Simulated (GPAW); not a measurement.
# BN: optical spectrum from first principles, part 2 of 2

Aim: the dielectric function of BN, and the optical constants that follow from it. The cell comes from an older database entry, whose edges can differ from later determinations, mostly by under a per cent.

GPAW 26.7.0; DFT, PBE, plane-wave PAW (GPAW data sets), scalar-relativistic, RPA, optical limit.

So far. Step 2 (Ground state): There is a gap, 4.26 eV on this mesh (points off the mesh can give less), so no carriers' term is needed.

The database entry behind the starting cell differs from later determinations by our own check (about 0.3 % short, minor phase), so it need not match the best structure at ambient conditions.

### 4. Dielectric function, RPA (continued)

The Im ε has structure finer than the step of the table below, so its rows give means over 1 eV, whole bins alone (the curve runs from 0 to 14.0 eV). Peaks (eV: height): E ∥ x 5.9: 10.9; E ∥ z 4.9: 1.11, 10.3: 5.90.

Values under the direct gap are tails of Lorentzian lines. Table of Im ε by photon energy; means over each step:

```
photon energy (eV)   E ∥ x    E ∥ z
                 1  0.0228  0.00522
                 2  0.0558   0.0123
                 3   0.128   0.0264
                 4   0.506    0.108
                 5    5.14    0.937
                 6    8.09    0.764
                 7    3.39    0.481
                 8    1.54    0.379
                 9   0.993    0.827
                10   0.733     4.03
                11   0.737     2.67
                12   0.909     1.71
                13    3.35     1.15
```

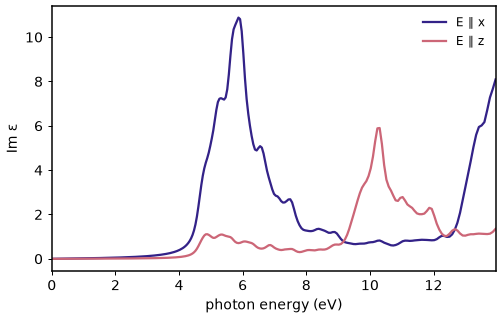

Im ε against photon energy.

The Re ε by photon energy:

```
photon energy (eV)   E ∥ x  E ∥ z
                 0    4.62   2.54
                 1    4.69   2.56
                 2    4.94   2.61
                 3    5.49   2.73
                 4    6.91   3.02
                 5    8.89   2.89
                 6  -0.415   2.52
                 7  -0.312   2.49
                 8   0.689   3.04
                 9    1.23   3.96
                10    2.28   4.34
                11    3.03  0.955
                12    3.93  0.274
                13    6.74   1.18
```

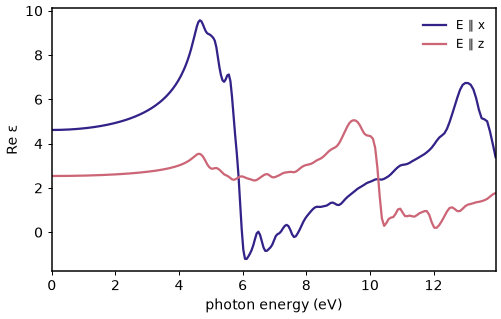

Re ε against photon energy.

The refractive index n and extinction k by photon energy:

```
photon energy (eV)  n, E ∥ x  k, E ∥ x  n, E ∥ z  k, E ∥ z
                 0      2.15         0      1.59         0
                 1      2.17   0.00517      1.60   0.00161
                 2      2.22    0.0123      1.62   0.00372
                 3      2.34    0.0260      1.65   0.00766
                 4      2.63    0.0745      1.74    0.0229
                 5      3.10     0.843      1.72     0.294
                 6      2.15      2.25      1.60     0.239
                 7      1.14      1.27      1.58     0.158
                 8      1.03     0.617      1.75     0.109
                 9      1.20     0.446      2.00     0.161
                10      1.53     0.243      2.26     0.874
                11      1.76     0.219      1.39     0.994
                12      1.99     0.211      1.08     0.942
                13      2.67     0.606      1.17     0.445
```

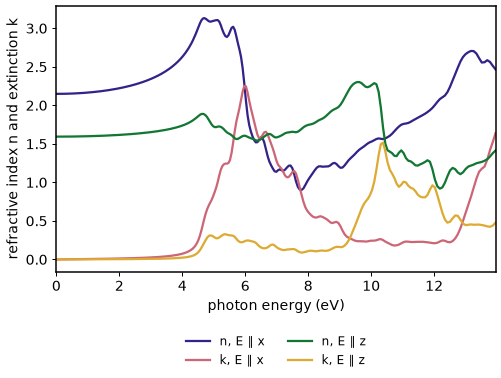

Refractive index n and extinction k, plotted against photon energy.

The loss function −Im 1/ε at q → 0 has structure finer than the step of the table below, so its rows give means over 1 eV, whole bins alone (the curve runs from 0 to 14.0 eV). Peaks (eV: height): E ∥ x 7.8: 0.693; E ∥ z 5.6: 0.141, 12.3: 0.735.

Values under the direct gap are tails of Lorentzian lines. The loss function −Im 1/ε at q → 0 by energy loss; means over each step:

```
energy loss (eV)    E ∥ x    E ∥ z
               1  0.00103   7.9e-4
               2  0.00226  0.00179
               3  0.00412  0.00350
               4  0.00910   0.0108
               5   0.0494   0.0957
               6    0.122    0.117
               7    0.309   0.0698
               8    0.521   0.0415
               9    0.335   0.0428
              10    0.135    0.128
              11   0.0798    0.349
              12   0.0556    0.514
              13   0.0598    0.425
```

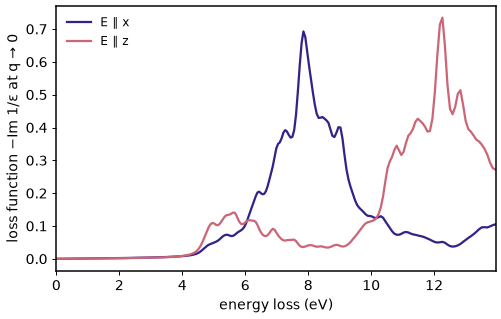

Loss function −Im 1/ε at q → 0 against energy loss.

The Im ε, E ∥ x has structure finer than the step of the table below, so its rows give means over 1 eV, whole bins alone (the curve runs from 0 to 14.0 eV). Peaks (eV: height): without local fields 5.8: 11.5; with local fields 5.9: 10.9.

Values under the direct gap are tails of Lorentzian lines. Table of Im ε, E ∥ x by photon energy; means over each step:

```
photon energy (eV)  without local fields  with local fields
                 1                0.0252             0.0228
                 2                0.0621             0.0558
                 3                 0.144              0.128
                 4                 0.596              0.506
                 5                  6.10               5.14
                 6                  8.47               8.09
                 7                  3.35               3.39
                 8                  1.54               1.54
                 9                  1.01              0.993
                10                 0.753              0.733
                11                 0.782              0.737
                12                  1.04              0.909
                13                  4.10               3.35
```

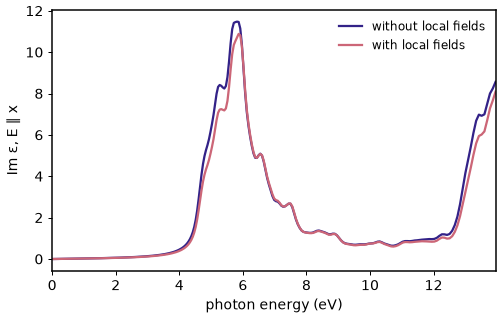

Im ε, E ∥ x, plotted against photon energy.

Optical constants at common wavelengths, from n + ik = √ε:

```
wavelength (nm)   n x    k x  R (%) x   1/α x   n z    k z  R (%) z   1/α z
           1550  2.16  0.004     13.5   30 µm  1.60  0.001      5.3   97 µm
            633  2.22  0.012     14.3  4.2 µm  1.62  0.004      5.5   14 µm
            532  2.25  0.016     14.8  2.7 µm  1.63  0.005      5.7  9.0 µm
            365  2.42  0.037     17.3  788 nm  1.68  0.011      6.4  2.7 µm
            308  2.64  0.077     20.4  317 nm  1.74  0.024      7.3  1.0 µm
            248  3.10  0.842     29.2   23 nm  1.73  0.294      8.1   67 nm
            193  1.54  1.586     31.3  9.7 nm  1.55  0.180      5.1   85 nm
```

Below the direct gap, k and the depth come from the tails of the Lorentzian lines, not from transitions.

Rows near the edge hang on the gap, which this functional as a rule makes too small, and phonon-assisted absorption is left out.

At 1064 nm the birefringence n(z) − n(x) is -0.571: the crystal is uniaxial negative at this level.

### 5. What came out

| Property | Result |
| --- | --- |
| electronic dielectric constant ε∞, mean over x, y and z (by symmetry where fewer were run) (RPA) | 3.93 |
| main peak of Im epsilon, first axis | 5.88 eV |
| centre of weight of the strongest loss peak in the window, first axis | 8.03 eV |

In words: At this level (PBE, RPA) BN has a mean ε∞ = 3.93 and n = 2.16 at 1550 nm (E ∥ x), and Im ε peaks at 5.9 eV (E ∥ x). On the mesh the gap is 4.28 eV and the least direct gap 4.65 eV, so on this mesh the band edges lie at different points. Local fields change the static value along x from 4.85 to 4.62 (-5 %). The static values by axis are 4.62 (x), 2.54 (z). At 1064 nm the birefringence n(z) − n(x) is -0.571: the crystal is uniaxial negative at this level. Excitons and phonon-assisted transitions are missing; PBE gaps are as a rule too small, which pulls the onset down and ε∞ up. The sum runs over mesh points, so small or evenly spaced maxima can still be ripples of the mesh.

Wall times of the underlying runs (GPAW, PBE, BN, 4 atoms, cutoff 500 eV), all on 1 thread of Arm Neoverse N1, shared host:

| run | k-mesh | local-field cutoff | wall time |
| --- | --- | --- | --- |
| SCF | 12×12×4 | – | 26 s |
| states at fixed density | 15×15×5 | – | 90 s |
| dielectric function | 15×15×5 | 50 eV | 15 s |

Each time is that of one step. Some steps read the files of earlier runs, which need not all be listed here.

[Machine, clock and banner lines and Python warnings are left out of the logs.]

[Logs are printed without paths, hosts, clocks, repeated set-up lines and the standing remarks that a program may print on its own settings, such as how far it seeks lower states.]

[Hosts, paths, dates, database ids (printed as entryN), source tags and the programs' standing remarks are cut or masked in the printed files.]
